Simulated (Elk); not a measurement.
# Cost against accuracy in the optics of PbO (Litharge)

How far do the settings move the optical read-outs of PbO (Litharge)? The cell comes from an older database entry, whose edges can differ from later determinations, mostly by under a per cent.

Method: DFT, PBE, all-electron APW+lo, Dirac cores, scalar-relativistic bands, independent-particle optical response without local fields, in Elk 11.2.3 (patched build).

The database entry behind the starting cell differs from later determinations by our own check (an axis about 0.4 % long against later determinations), so it need not match the best structure at ambient conditions.

### 1. Starting point

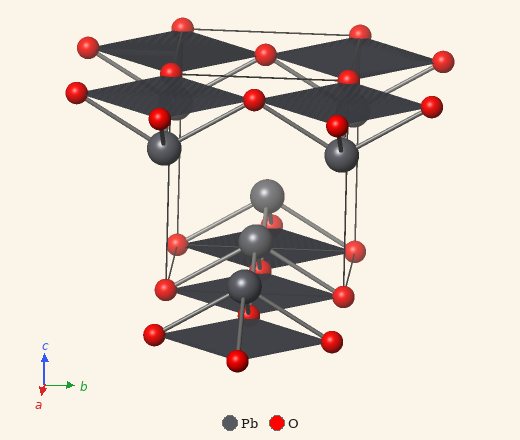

Start, viewed slightly off an axis; lead dark grey, oxygen red. 2×1×1 cells are drawn. Some periodic images of atoms are drawn too.

### 2. Ground state

The self-consistent density comes first; it also tells whether there is a gap, which decides the occupations and the need for a Drude term.

This step: DFT, PBE, all-electron APW+lo, Dirac cores, scalar-relativistic bands, ground state (Elk 11.2.3 (patched build)).

Input file elk.in:

```
tasks
  0
  120

xctype
  20

nempty
  14

lorbcnd
  .true.

rgkmax
  7.0

swidth
  0.0018375

maxscl
  100

epsengy
  1e-05

sppath
  './'

avec
  7.540007237257 0.000000000000 0.000000000000
  0.000000000000 7.540007237257 0.000000000000
  0.000000000000 0.000000000000 9.467527884375

atoms
  2
  'Pb.in'
  2
  0.500000000000 0.000000000000 0.760000000000   0.000 0.000 0.000
  0.000000000000 0.500000000000 0.240000000000   0.000 0.000 0.000
  'O.in'
  2
  0.500000000000 0.500000000000 0.000000000000   0.000 0.000 0.000
  0.000000000000 0.000000000000 0.000000000000   0.000 0.000 0.000

ngridk
  8 8 6
```

Started as:

```sh
$ OMP_NUM_THREADS=4 elk
```

Numbers of over 12 decimals in the logs are rounded to 6 here.

Output:

```text
┌─────────────────────────┐
│ Elk code version 11.2.3 │
└─────────────────────────┘

All units are atomic (Hartree, Bohr, etc.)

┌─────────────────────────────────────────────────┐
│ Ground-state run starting from atomic densities │
└─────────────────────────────────────────────────┘

Lattice vectors :
   7.540007237       0.000000000       0.000000000
   0.000000000       7.540007237       0.000000000
   0.000000000       0.000000000       9.467527884

Reciprocal lattice vectors :
  0.8333129014       0.000000000       0.000000000
[...]
muffin-tins (core leakage)
  species : 1 (Pb)
[...]
species : 2 (O)
   atom 1                    :    7.382209196     ( -0.2457064396E-06)
   atom 2                    :    7.382209196     ( -0.2457064396E-06)
 total in muffin-tins        :    174.7616581
 total calculated charge     :    179.9933272
 total charge                :    180.0000000
 error                       :   0.6672770231E-02

┌──────────────────────────────┐
│ Self-consistent loop stopped │
└──────────────────────────────┘

Warning : core states of species 1 leak from the muffin-tin :   0.2419986250E-02

Wrote STATE.OUT
[key lines of the parts left out:]
total energy                :     -42007.833436389
```

Run time: 44 s. Hardware: 4 threads of Arm Neoverse V1, shared host; peak memory 0.23 GiB; 2.6 min of CPU time.

This step gave:

| Property | Result |
| --- | --- |
| total energy | -42008 Ha |
| Fermi energy | 5.313 eV |
| DOS at the Fermi level | 6.66e-6 states/eV/cell |
| gap on the k-mesh | 1.173 eV |
| direct gap on the mesh | 2.162 eV |

There is a gap, 1.17 eV on this mesh (points off the mesh can give less), so no carriers' term is needed.

### 3. Independent particles

The spectrum is a sum over vertical transitions between filled and empty bands at the fixed density, so many empty bands are needed.

This step: DFT, PBE, all-electron APW+lo, Dirac cores, scalar-relativistic bands, independent-particle optical response without local fields (Elk 11.2.3 (patched build)).

elk.in: that of step 2 with these lines changed.

```diff
@@ -1,4 +1,7 @@
 tasks
-  0
-  120
+  121
+
+optcomp
+  1 1
+  3 3
 
@@ -17,9 +20,7 @@
 swidth
-  0.0018375
+  0.0036749
 
-maxscl
-  100
-
-epsengy
-  1e-05
+wplot
+  400 100 0
+  0.0 0.80849
```

Started as:

```sh
$ OMP_NUM_THREADS=4 elk
```

Output:

```text
┌─────────────────────────────────┐
│ Elk code version 11.2.3 started │
└─────────────────────────────────┘

Info(readinput): the functional depends on the density's gradient
 muffin-tin radial points multiplied by    2.00000
 (not where nrmtscf is given)

┌────────────────────┐
│ Current task : 121 │
└────────────────────┘
Info(checkmt): changed muffin-tin radius of species 1 (Pb) from   2.8000 to   2.6489
Info(checkmt): changed muffin-tin radius of species 2 (O) from   1.8000 to   1.7029

Info(findsymcrys): atomic basis shift (lattice) :
  0.7500000000      0.2500000000      0.5000000000
See GEOMETRY.OUT for new atomic positions

Info(dielectric):
 dielectric tensor written to EPSILON_ij.OUT
 optical conductivity written to SIGMA_ij.OUT
 for components
  i = 1, j = 1
  i = 3, j = 3

┌──────────────────┐
│ Elk code stopped │
└──────────────────┘
```

It took 4.3 s on 4 threads; peak memory 0.04 GiB; 17 s of CPU time.

Read-outs, printed or worked out from the files:

* electronic dielectric constant ε∞, mean over x, y and z (by symmetry where fewer were run): 6.969
* main peak of Im epsilon, first axis: 4.058 eV

The Im ε has structure finer than the step of the table below, so its rows give means over 2 eV, whole bins alone (the curve runs from 0 to 21.9 eV). Peaks (eV: height): E ∥ x 4.1: 13.3, 4.6: 12.6, 6.7: 6.71; E ∥ z 4.6: 12.7, 5.6: 6.82, 7.0: 6.14.

Values under the direct gap are tails of Lorentzian lines. Table of Im ε by photon energy; means over each step:

| photon energy (eV) | E ∥ x | E ∥ z |
| --- | --- | --- |
| 2 | 0.724 | 0.690 |
| 4 | 9.64 | 8.20 |
| 6 | 5.84 | 5.31 |
| 8 | 2.93 | 3.11 |
| 10 | 2.41 | 2.11 |
| 12 | 1.05 | 1.36 |
| 14 | 1.12 | 0.829 |
| 16 | 1.06 | 0.878 |
| 18 | 0.848 | 0.758 |
| 20 | 0.680 | 0.832 |

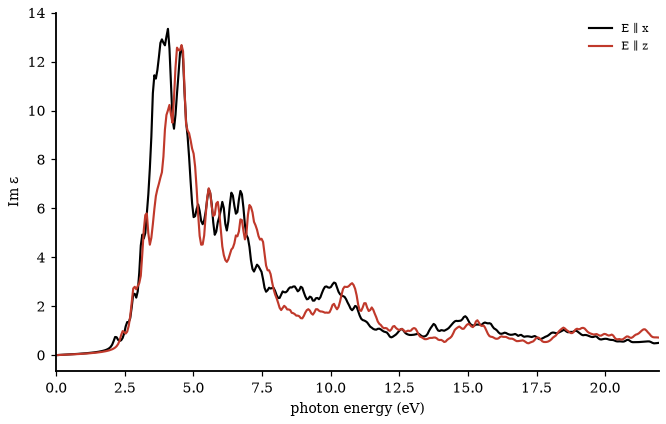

Im ε, plotted against photon energy.

### 4. RPA with local fields

The induced potential is part of this response.

This step: DFT, PBE, all-electron APW+lo, Dirac cores, scalar-relativistic bands, RPA, optical limit (Elk 11.2.3 (patched build)).

elk.in: that of step 3 with these lines changed.

```diff
@@ -1,3 +1,9 @@
 tasks
-  121
+  320
+
+fxctype
+  1
+
+gmaxrf
+  2.2
```

Started as:

```sh
$ OMP_NUM_THREADS=4 elk
```

Output:

```text
┌─────────────────────────────────┐
│ Elk code version 11.2.3 started │
└─────────────────────────────────┘

Info(readinput): the functional depends on the density's gradient
 muffin-tin radial points multiplied by    2.00000
 (not where nrmtscf is given)

┌────────────────────┐
│ Current task : 320 │
└────────────────────┘
Info(checkmt): changed muffin-tin radius of species 1 (Pb) from   2.8000 to   2.6489
Info(checkmt): changed muffin-tin radius of species 2 (O) from   1.8000 to   1.7029

Info(findsymcrys): atomic basis shift (lattice) :
  0.7500000000      0.2500000000      0.5000000000
See GEOMETRY.OUT for new atomic positions

Info(tddftlr):
 Dielectric tensor written to EPSILON_TDDFT_ij.OUT
 Inverse written to EPSINV_TDDFT_ij.OUT
 Macroscopic part written to EPSM_TDDFT_ij.OUT
 for components
  i = 1, j = 1
  i = 3, j = 3

 Faraday angle parameters Δδ and Δβ written to FARADAY.OUT
 MOKE Kerr angle written to KERR_TDDFT.OUT
 Magnetic linear dichroism (MLD) spectrum written to MLD.OUT

 Note that the q-vector is zero and therefore the head of the
 tensor is a 3 × 3 matrix and the wings are 3 × ngrf matrices

┌──────────────────┐
│ Elk code stopped │
└──────────────────┘
```

It took 15 min on 4 threads; peak memory 0.29 GiB.

Numbers from this step:

```
electronic dielectric constant ε∞, mean over x, y and z (by symmetry where fewer were run) : 6.243
main peak of Im epsilon, first axis                                                        : 4.072 eV
centre of weight of the strongest loss peak in the window                                  : 12.47 eV
```

The runs together, line E ∥ x. Im ε, E ∥ x against photon energy; read off at these points:

| photon energy (eV) | base run | RPA with local fields |
| --- | --- | --- |
| 0.0 | 0 | - |
| 1.0 | 0.0687 | 0.0590 |
| 2.0 | 0.366 | 0.329 |
| 3.0 | 3.03 | 2.49 |
| 4.0 | 12.9 | 11.3 |
| 4.6 | 12.3 | 11.3 |
| 5.0 | 5.69 | 5.76 |
| 5.6 | 6.65 | 6.40 |
| 6.0 | 5.96 | 5.44 |
| 6.7 | 6.65 | 6.20 |
| 7.0 | 4.68 | 4.58 |
| 8.0 | 2.54 | 2.34 |
| 9.0 | 2.64 | 2.32 |
| 10.0 | 2.78 | 2.12 |
| 11.0 | 1.81 | 1.91 |
| 12.0 | 0.942 | 0.847 |
| 13.0 | 0.830 | 0.670 |
| 14.0 | 1.01 | 0.824 |
| 15.0 | 1.44 | 1.20 |
| 16.0 | 1.06 | 1.02 |
| 17.0 | 0.779 | 0.729 |
| 18.0 | 0.871 | 0.742 |
| 19.0 | 0.958 | 0.881 |
| 20.0 | 0.667 | 0.604 |
| 21.0 | 0.532 | 0.477 |

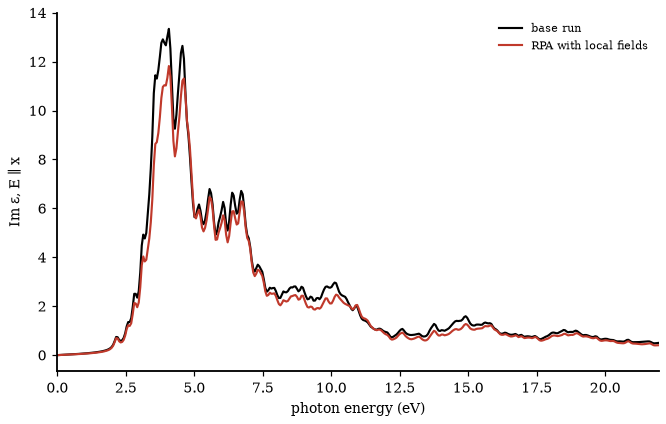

Im ε, E ∥ x, plotted against photon energy.

ε∞ goes from 6.97 to 6.24 and the main peak goes from 4.06 to 4.07 eV, at 20 times the base run's time with the bands' step included (this step alone took 15 min, against 4.3 s).

### 5. ALDA kernel

ALDA on top of RPA lets exchange and correlation respond too.

This step: DFT, PBE, all-electron APW+lo, Dirac cores, scalar-relativistic bands, linear-response TDDFT with the ALDA kernel, optical limit (Elk 11.2.3 (patched build)).

elk.in: that of step 4 with these lines changed.

```diff
@@ -4,3 +4,3 @@
 fxctype
-  1
+  3
```

Started as:

```sh
$ OMP_NUM_THREADS=4 elk
```

Output:

```text
┌─────────────────────────────────┐
│ Elk code version 11.2.3 started │
└─────────────────────────────────┘

Info(readinput): the functional depends on the density's gradient
 muffin-tin radial points multiplied by    2.00000
 (not where nrmtscf is given)

┌────────────────────┐
│ Current task : 320 │
└────────────────────┘
Info(checkmt): changed muffin-tin radius of species 1 (Pb) from   2.8000 to   2.6489
Info(checkmt): changed muffin-tin radius of species 2 (O) from   1.8000 to   1.7029

Info(findsymcrys): atomic basis shift (lattice) :
  0.7500000000      0.2500000000      0.5000000000
See GEOMETRY.OUT for new atomic positions

Info(tddftlr):
 Dielectric tensor written to EPSILON_TDDFT_ij.OUT
 Inverse written to EPSINV_TDDFT_ij.OUT
 Macroscopic part written to EPSM_TDDFT_ij.OUT
 for components
  i = 1, j = 1
  i = 3, j = 3

 Faraday angle parameters Δδ and Δβ written to FARADAY.OUT
 MOKE Kerr angle written to KERR_TDDFT.OUT
 Magnetic linear dichroism (MLD) spectrum written to MLD.OUT

 Note that the q-vector is zero and therefore the head of the
 tensor is a 3 × 3 matrix and the wings are 3 × ngrf matrices

┌──────────────────┐
│ Elk code stopped │
└──────────────────┘
```

Run time: 15 min. Hardware: 4 threads; peak memory 0.29 GiB; 57 min of CPU time.

Numbers from this step:

```
electronic dielectric constant ε∞, mean over x, y and z (by symmetry where fewer were run) : 6.538
main peak of Im epsilon, first axis                                                        : 4.062 eV
```

The Im ε, E ∥ x has structure finer than the step of the table below, so its rows give means over 1 eV, whole bins alone (the curve runs from 0.0550 to 21.9 eV). Peaks (eV: height): RPA with local fields 4.1: 11.8, 4.6: 11.3, 6.7: 6.28; ALDA kernel 4.1: 12.8, 4.6: 12.0, 6.7: 6.39.

The runs together, line E ∥ x. The Im ε, E ∥ x by photon energy; means over each step:

| photon energy (eV) | RPA with local fields | ALDA kernel |
| --- | --- | --- |
| 1 | 0.0623 | 0.0677 |
| 2 | 0.387 | 0.415 |
| 3 | 3.04 | 3.47 |
| 4 | 9.82 | 10.9 |
| 5 | 7.36 | 7.40 |
| 6 | 5.43 | 5.53 |
| 7 | 4.54 | 4.53 |
| 8 | 2.38 | 2.37 |
| 9 | 2.18 | 2.19 |
| 10 | 2.20 | 2.25 |
| 11 | 1.73 | 1.65 |
| 12 | 0.866 | 0.862 |
| 13 | 0.721 | 0.736 |
| 14 | 0.864 | 0.907 |
| 15 | 1.11 | 1.16 |
| 16 | 1.01 | 1.02 |
| 17 | 0.741 | 0.754 |
| 18 | 0.724 | 0.742 |
| 19 | 0.811 | 0.813 |
| 20 | 0.606 | 0.606 |
| 21 | 0.484 | 0.489 |

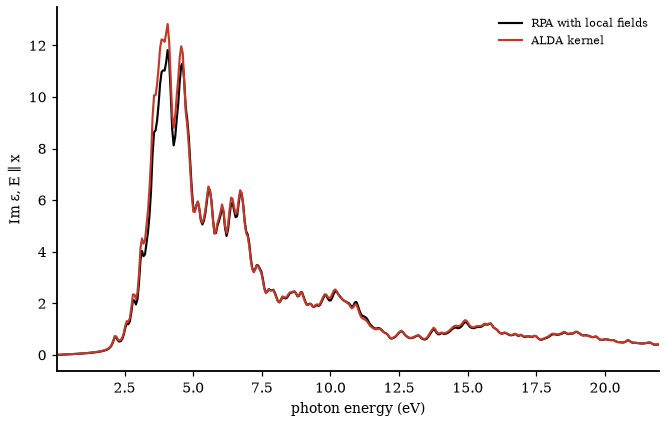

Im ε, E ∥ x, plotted against photon energy.

Against “RPA with local fields”: ε∞ goes from 6.24 to 6.54 and the main peak goes from 4.07 to 4.06 eV, at about the same cost with the bands' step included (this step alone took 15 min, against 15 min).

### 6. The ladder

Times include the step that made the bands; memory is that of the last step alone.

Times are for 4 threads of Arm Neoverse V1, shared host. The runs compared:

| no. | run | electronic dielectric constant ε∞, mean over x, y and z (by symmetry where fewer were run) | main peak of Im epsilon, first axis (eV) | time | memory (GiB) |
| --- | --- | --- | --- | --- | --- |
| 1 | independent particles | 6.969 | 4.058 | 48 s | 0.04 |
| 2 | RPA with local fields | 6.243 | 4.072 | 16 min | 0.29 |
| 3 | ALDA kernel | 6.538 | 4.062 | 16 min | 0.29 |

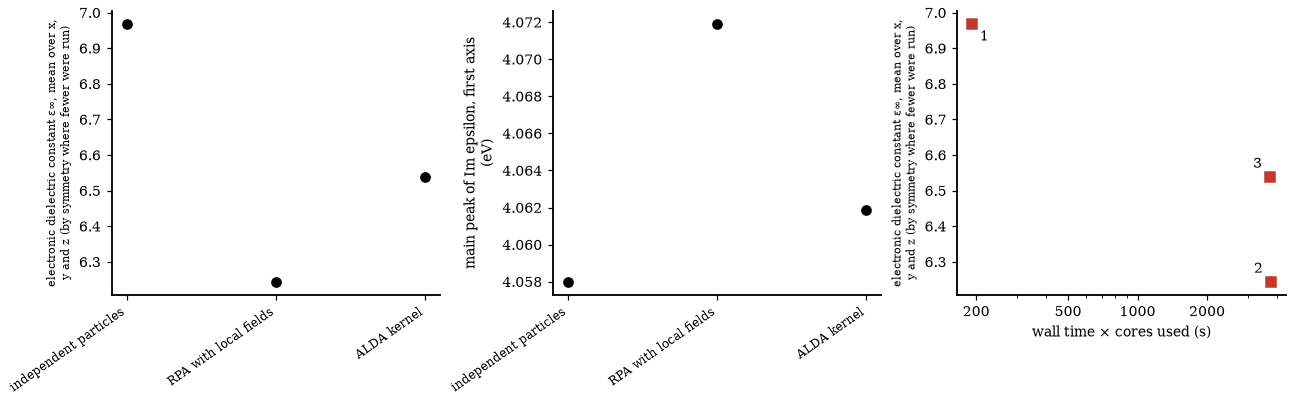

The series as plots; the last panel sets the first result against cost, with the runs numbered as in the table.

### 7. What came out

```
electronic dielectric constant ε∞, mean over x, y and z (by symmetry where fewer were run) (independent particles) : 6.97
main peak of Im epsilon, first axis                                                                                : 4.06 eV
```

ε∞ moves most in “RPA with local fields” (-10 %) and “ALDA kernel, local fields included” (-6 %). On the mesh the gap is 1.17 eV and the least direct gap 2.16 eV, so on this mesh the band edges lie at different points. Across the runs of step 6 the electronic dielectric constant ε∞, mean over x, y and z (by symmetry where fewer were run) runs from 6.24 (RPA with local fields) to 6.97 (independent particles), while the wall time spans a factor of 20. In the base spectrum excitons and phonon-assisted transitions are missing, and so are local fields; PBE gaps are as a rule too small, which pulls the onset down and ε∞ up, while the missing spin-orbit coupling works the other way with such heavy atoms. Spin-orbit coupling is left out although heavy atoms are present. The sum runs over mesh points, so small or evenly spaced maxima can still be ripples of the mesh.

[Machine, clock and banner lines and Python warnings are left out of the logs.]

[Logs are printed without paths, hosts, clocks, repeated set-up lines and the standing remarks that a program may print on its own settings, such as how far it seeks lower states.]

[Hosts, paths, dates, database ids (printed as entryN), source tags and the programs' standing remarks are cut or masked in the printed files.]
